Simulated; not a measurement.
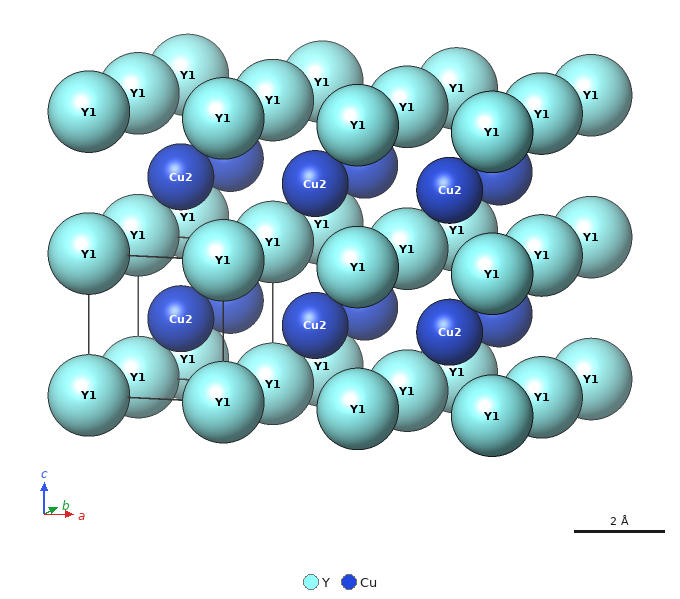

*The input geometry (spheres-only view of the cell of the calculation, repeated 3 × 2 × 2, seen slightly off an axis; atoms are numbered from 1 in the order of the input). An atom can appear more than once, as a periodic image.*

Run report: YCu, elastic-constant calculation (part 1 of 2)

The run: elastic-constant calculation of YCu (2 atoms in the cell). Method and program: DFT, r2SCAN, PAW with the program's default frozen-core files, scalar-relativistic; elastic constants from stresses of strained cells, no spin polarisation.

The structure derives from a Materials Project entry. It belongs to a series of runs on one base structure; here: at 30 GPa, PAW files. Figures and captions count atoms from 1; the log counts them from 0 in places.

**The input**
```yaml
crystal:
  lattice:
    - [3.1913465064, 0.0, 0.0]
    - [0.0, 3.1913465064, 0.0]
    - [0.0, 0.0, 3.1913465064]
  atoms:
    - { symbol: "Y", position: [0.0, 0.0, 0.0] }
    - { symbol: Cu, position: [0.5, 0.5, 0.5] }
kpoints:
  mp_grid: { grid: [12, 12, 12] }
scf:
  occupations: { method: fermi_dirac, width: 0.1 }
hamiltonian:
  xc: r2scan
  pseudopotentials: { kind: paw }
elastic:
  mode: relaxed_ion
  stencil: two_point
  amplitude: 0.005
```

Launched with:
```bash
dft run input.yaml --threads 1 --pin off --max-ram 2560MiB --backend cpu --events-out ev --progress --plain --runs-dir out
```

**Output**
```
Engine: dft, aarch64-unknown-linux-gnu
Pseudopotentials: kind: paw
Pseudopotential: Y, paw, valence charge 11, recommended cutoff 500 eV (meta_gga), Y.paw
Pseudopotential: Cu, paw, valence charge 19, recommended cutoff 500 eV (meta_gga), Cu.paw
Functional definition: r2SCAN
  parameter k0 = 0.174
  parameter k1 = 0.065
  parameter a1 = 4.9479
  exchange = r2scan_x(k0 = k0, k1 = k1, a1 = a1)
  correlation = r2scan_c
Crystal: 2 atoms, lattice volume = 32.503 Å³
Basis set: ecut = 500 eV, 799 PW (Γ), exchange–correlation on 96×96×96 points (64 copies of the dense FFT grid, shifted against one another)
Bands: 19, of which v1, the nominal top of the filled ones, is band 15 counted from 1 (14 counted from 0)
Symmetry: 48 space group operations
Space group: Pm-3m (ITA 221), of the structure as read, at distance tolerance 3.2e-5 Å
k-points: 84 of 1728
Non-local potential: Y, projectors of the file, l = 0: 3, l = 1: 2, l = 2: 2, l = 3: 1
Non-local potential: Cu, projectors of the file, l = 0: 3, l = 1: 2, l = 2: 3, l = 3: 1
PAW form: soft (Blöchl's): semilocal exchange-correlation on the pseudo side does not see the compensation charge
PAW frozen core: Y, regenerated for the run's functional (the file was generated under x = pbe(κ = 0.804, μ = 0.2195149727645171), c = pbe(β = 0.06672455060314922))
PAW frozen core: Cu, regenerated for the run's functional (the file was generated under x = pbe(κ = 0.804, μ = 0.2195149727645171), c = pbe(β = 0.06672455060314922))
PAW one-centre angular grid: Y, 590 points (default); XC on 160 Gauss nodes
PAW one-centre angular grid: Cu, 590 points (default); XC on 160 Gauss nodes
Initial density: superposition of atomic densities (neutral atoms: chi_scale 0, normalization atom), corrected by the library's trained network
Initial wavefunctions: pseudopotential atomic-orbital guess
Functional: x = r2scan, c = r2scan; τ floored in thin density (d = 2e-4 eV/Å³)
SCF iter   1: F=—  HF=-10490.709488 eV  |F-HF|=—  |Δ(HF+E_count)|=         —  Δρ=2.81e-2  dr2=1.96e-1  dr2_τ=1.08e-2  ethr=1.77e-3  ⟨swp⟩=4.5  Hψ=6333  notcnv=0
preconditioner: auto → none  [metal: Δε(μ)=0.011 eV  Ē_g=12.638 eV  σ=0.100 eV  W_gap=0.03  n_scr=6 (ndim 8)  ℏωp=29.1 eV  f_vac=0.000  D(μ)=0.84/eV (n_scr^D=6)  sad-step TF]
SCF iter   2: F=—  HF=-10490.781455 eV  |F-HF|=—  |Δ(HF+E_count)|=   7.20e-2  Δρ=1.89e-2  dr2=5.36e-2  dr2_τ=1.68e-3  ethr=6.53e-4  ⟨swp⟩=2.0  Hψ=3157  notcnv=0
SCF iter   3: F=—  HF=-10490.760114 eV  |F-HF|=—  |Δ(HF+E_count)|=   2.13e-2  Δρ=3.08e-3  dr2=3.42e-3  dr2_τ=1.59e-4  ethr=1.79e-4  ⟨swp⟩=2.0  Hψ=2508  notcnv=0
SCF iter   4: F=—  HF=-10490.760039 eV  |F-HF|=—  |Δ(HF+E_count)|=   7.51e-5  Δρ=1.94e-3  dr2=7.19e-4  dr2_τ=2.24e-5  ethr=1.14e-5  ⟨swp⟩=2.0  Hψ=2401  notcnv=0
SCF iter   5: F=—  HF=-10490.760090 eV  |F-HF|=—  |Δ(HF+E_count)|=   5.11e-5  Δρ=5.91e-4  dr2=5.86e-5  dr2_τ=2.89e-6  ethr=2.40e-6  ⟨swp⟩=2.1  Hψ=2109  notcnv=0
SCF iter   6: F=—  HF=-10490.760111 eV  |F-HF|=—  |Δ(HF+E_count)|=   2.15e-5  Δρ=1.20e-4  dr2=4.32e-6  dr2_τ=1.12e-8  ethr=1.95e-7  ⟨swp⟩=2.0  Hψ=2199  notcnv=0
SCF iter   7: F=—  HF=-10490.760111 eV  |F-HF|=—  |Δ(HF+E_count)|=   2.51e-7  Δρ=5.56e-5  dr2=9.41e-7  dr2_τ=5.89e-9  ethr=1.44e-8  ⟨swp⟩=1.0  Hψ=1600  notcnv=0
SCF iter   8: F=—  HF=-10490.760102 eV  |F-HF|=—  |Δ(HF+E_count)|=   9.59e-6  Δρ=1.55e-6  dr2=5.59e-10  dr2_τ=1.77e-10  ethr=3.14e-9  ⟨swp⟩=2.3  Hψ=2163  notcnv=0
SCF iter   9: F=—  HF=-10490.760102 eV  |F-HF|=—  |Δ(HF+E_count)|=  3.40e-10  Δρ=3.39e-7  dr2=3.72e-11  dr2_τ=3.42e-12  ethr=1.86e-12  ⟨swp⟩=2.0  Hψ=2576  notcnv=0
SCF iter  10: F=—  HF=-10490.760102 eV  |F-HF|=—  |Δ(HF+E_count)|=  3.46e-11  Δρ=6.28e-8  dr2=1.41e-12  dr2_τ=5.40e-14  ethr=1.24e-13 (applied; sched 1.00e-12)  ⟨swp⟩=2.0  Hψ=2461  notcnv=0
SCF iter  11: F=—  HF=-10490.760102 eV  |F-HF|=—  |Δ(HF+E_count)|=  1.82e-12  Δρ=3.84e-8  dr2=3.42e-13  dr2_τ=1.32e-15  ethr=1.00e-12  ⟨swp⟩=4.9  Hψ=5674  notcnv=0
SCF iter  12: F=-10490.760102 eV  HF=-10490.760102 eV  |F-HF|=3.64e-12  |Δ(HF+E_count)|=  1.82e-12  Δρ=1.88e-9  dr2=5.98e-16  dr2_τ=8.39e-17  ethr=1.00e-12  ⟨swp⟩=4.0  Hψ=4984  notcnv=0
SCF 1 converged in 12 iterations: F = -10490.760102 eV  dr2 = 5.98e-16
  greatest PAW one-centre occupation: 1.000 electrons in one spin orbital (limit 2), on the Cu atom at site 1 (counted from 0), in its partial waves of l = 0
Initial density: handed on by an earlier stage of this run
Initial wavefunctions: those handed on with the density
iter 1 solved again at ethr=1.00e-12 eV; its pass at ethr=3.10e-3 eV (dr2=8.62e-15 eV) is discarded
SCF iter   1: F=—  HF=-10490.760102 eV  |F-HF|=—  |Δ(HF+E_count)|=         —  Δρ=1.84e-9  dr2=5.67e-16  dr2_τ=8.91e-17  ethr=1.00e-12  ⟨swp⟩=1.5  Hψ=6892  notcnv=0
preconditioner: auto → none  [metal: Δε(μ)=0.056 eV  Ē_g=12.487 eV  σ=0.100 eV  W_gap=0.14  n_scr=6 (ndim 8)  ℏωp=29.1 eV  f_vac=0.000  D(μ)=0.85/eV (n_scr^D=6)]
SCF iter   2: F=-10490.760102 eV  HF=-10490.760102 eV  |F-HF|=5.46e-12  |Δ(HF+E_count)|=  1.82e-12  Δρ=2.05e-9  dr2=9.06e-16  dr2_τ=2.13e-17  ethr=1.00e-12  ⟨swp⟩=4.1  Hψ=5515  notcnv=0
SCF 2 converged in 2 iterations: F = -10490.760102 eV  dr2 = 9.06e-16
Crystal: 2 atoms, lattice volume = 32.340 Å³
Symmetry: 16 space group operations
k-points: 196 of 1728
iter 1 solved again at ethr=4.66e-6 eV; its pass at ethr=3.10e-3 eV (dr2=1.40e-3 eV) is discarded
SCF iter   1: F=—  HF=-10490.727999 eV  |F-HF|=—  |Δ(HF+E_count)|=         —  Δρ=2.37e-3  dr2=1.44e-3  dr2_τ=8.08e-4  ethr=4.66e-6  ⟨swp⟩=2.6  Hψ=19730  notcnv=0
preconditioner: auto → none  [metal: Δε(μ)=0.024 eV  Ē_g=12.494 eV  σ=0.100 eV  W_gap=0.06  n_scr=6 (ndim 8)  ℏωp=29.2 eV  f_vac=0.000  D(μ)=0.85/eV (n_scr^D=6)]
SCF iter   2: F=—  HF=-10490.730060 eV  |F-HF|=—  |Δ(HF+E_count)|=   2.06e-3  Δρ=5.00e-3  dr2=5.37e-3  dr2_τ=3.84e-5  ethr=4.66e-6  ⟨swp⟩=2.0  Hψ=6695  notcnv=0  recentre
SCF iter   3: F=—  HF=-10490.729053 eV  |F-HF|=—  |Δ(HF+E_count)|=   1.01e-3  Δρ=2.45e-4  dr2=1.69e-5  dr2_τ=5.42e-7  ethr=4.66e-6  ⟨swp⟩=2.0  Hψ=5103  notcnv=0
SCF iter   4: F=—  HF=-10490.729064 eV  |F-HF|=—  |Δ(HF+E_count)|=   1.09e-5  Δρ=8.15e-5  dr2=9.15e-7  dr2_τ=2.04e-7  ethr=5.63e-8  ⟨swp⟩=2.0  Hψ=5120  notcnv=0
SCF iter   5: F=—  HF=-10490.729051 eV  |F-HF|=—  |Δ(HF+E_count)|=   1.32e-5  Δρ=8.85e-5  dr2=1.24e-6  dr2_τ=3.39e-8  ethr=3.05e-9  ⟨swp⟩=2.0  Hψ=6631  notcnv=0
SCF iter   6: F=—  HF=-10490.729051 eV  |F-HF|=—  |Δ(HF+E_count)|=   4.01e-7  Δρ=4.14e-5  dr2=3.02e-7  dr2_τ=3.39e-9  ethr=3.05e-9  ⟨swp⟩=2.0  Hψ=5051  notcnv=0
SCF iter   7: F=—  HF=-10490.729051 eV  |F-HF|=—  |Δ(HF+E_count)|=   7.77e-9  Δρ=9.35e-6  dr2=1.67e-8  dr2_τ=3.61e-10  ethr=1.01e-9  ⟨swp⟩=2.3  Hψ=4927  notcnv=0
SCF iter   8: F=—  HF=-10490.729051 eV  |F-HF|=—  |Δ(HF+E_count)|=  1.96e-10  Δρ=4.81e-6  dr2=4.30e-9  dr2_τ=1.14e-10  ethr=5.57e-11  ⟨swp⟩=1.0  Hψ=3724  notcnv=0
SCF iter   9: F=—  HF=-10490.729051 eV  |F-HF|=—  |Δ(HF+E_count)|=  6.66e-10  Δρ=6.41e-7  dr2=8.34e-11  dr2_τ=2.37e-12  ethr=1.43e-11  ⟨swp⟩=2.1  Hψ=5270  notcnv=0
SCF iter  10: F=—  HF=-10490.729051 eV  |F-HF|=—  |Δ(HF+E_count)|=  2.91e-11  Δρ=6.78e-8  dr2=1.18e-12  dr2_τ=1.88e-14  ethr=2.78e-13 (applied; sched 1.00e-12)  ⟨swp⟩=2.0  Hψ=5794  notcnv=0
SCF iter  11: F=—  HF=-10490.729051 eV  |F-HF|=—  |Δ(HF+E_count)|=    0.00e0  Δρ=3.33e-8  dr2=2.87e-13  dr2_τ=1.42e-14  ethr=3.92e-15 (applied; sched 1.00e-12)  ⟨swp⟩=2.0  Hψ=5596  notcnv=0
SCF iter  12: F=-10490.729051 eV  HF=-10490.729051 eV  |F-HF|=1.82e-12  |Δ(HF+E_count)|=    0.00e0  Δρ=3.67e-9  dr2=2.64e-15  dr2_τ=1.64e-16  ethr=1.00e-12  ⟨swp⟩=4.0  Hψ=11779  notcnv=0
SCF 3 converged in 12 iterations: F = -10490.729051 eV  dr2 = 2.64e-15
Crystal: 2 atoms, lattice volume = 32.665 Å³
Basis set: ecut = 500 eV, 815 PW (Γ), exchange–correlation on 96×96×96 points (64 copies of the dense FFT grid, shifted against one another)
iter 1 solved again at ethr=6.30e-10 eV; its pass at ethr=3.10e-3 eV (dr2=1.89e-7 eV) is discarded
SCF iter   1: F=—  HF=-10490.789910 eV  |F-HF|=—  |Δ(HF+E_count)|=         —  Δρ=5.11e-5  dr2=1.86e-7  dr2_τ=1.16e-7  ethr=6.30e-10  ⟨swp⟩=2.0  Hψ=19229  notcnv=0
preconditioner: auto → none  [metal: Δε(μ)=0.035 eV  Ē_g=12.468 eV  σ=0.100 eV  W_gap=0.09  n_scr=6 (ndim 8)  ℏωp=29.1 eV  f_vac=0.000  D(μ)=0.85/eV (n_scr^D=6)]
SCF iter   2: F=—  HF=-10490.789914 eV  |F-HF|=—  |Δ(HF+E_count)|=   4.53e-6  Δρ=5.63e-5  dr2=5.55e-7  dr2_τ=5.38e-8  ethr=6.19e-10  ⟨swp⟩=2.0  Hψ=6514  notcnv=0  recentre
SCF iter   3: F=—  HF=-10490.789914 eV  |F-HF|=—  |Δ(HF+E_count)|=   2.84e-7  Δρ=2.50e-5  dr2=9.82e-9  dr2_τ=5.54e-8  ethr=6.19e-10  ⟨swp⟩=2.0  Hψ=5101  notcnv=0
SCF iter   4: F=—  HF=-10490.789915 eV  |F-HF|=—  |Δ(HF+E_count)|=   1.40e-6  Δρ=9.43e-6  dr2=1.34e-9  dr2_τ=7.65e-9  ethr=3.27e-11  ⟨swp⟩=2.0  Hψ=5498  notcnv=0
SCF iter   5: F=—  HF=-10490.789915 eV  |F-HF|=—  |Δ(HF+E_count)|=   2.24e-7  Δρ=1.20e-6  dr2=2.86e-10  dr2_τ=2.19e-11  ethr=4.48e-12  ⟨swp⟩=2.0  Hψ=5893  notcnv=0
SCF iter   6: F=—  HF=-10490.789915 eV  |F-HF|=—  |Δ(HF+E_count)|=  2.96e-10  Δρ=2.50e-7  dr2=8.55e-12  dr2_τ=2.56e-12  ethr=9.53e-13 (applied; sched 1.00e-12)  ⟨swp⟩=2.4  Hψ=5362  notcnv=0
SCF iter   7: F=—  HF=-10490.789915 eV  |F-HF|=—  |Δ(HF+E_count)|=  4.73e-11  Δρ=6.84e-8  dr2=1.77e-13  dr2_τ=3.64e-13  ethr=2.85e-14 (applied; sched 1.00e-12)  ⟨swp⟩=2.2  Hψ=5197  notcnv=0
SCF iter   8: F=-10490.789915 eV  HF=-10490.789915 eV  |F-HF|=1.82e-12  |Δ(HF+E_count)|=  9.09e-12  Δρ=8.55e-9  dr2=1.37e-14  dr2_τ=3.87e-15  ethr=1.00e-12  ⟨swp⟩=4.0  Hψ=12550  notcnv=0
SCF 4 converged in 8 iterations: F = -10490.789915 eV  dr2 = 1.37e-14
Basis set: ecut = 500 eV, 803 PW (Γ), exchange–correlation on 96×96×96 points (64 copies of the dense FFT grid, shifted against one another)
Symmetry: 8 space group operations
```

Run time: a run of the r2SCAN elastic-constant calculation behind this (2 atoms in its input) took 92 s of wall time on one thread of Arm Neoverse V1, with a peak memory of 0.55 GiB. The host was shared with other jobs. The program was a development build.
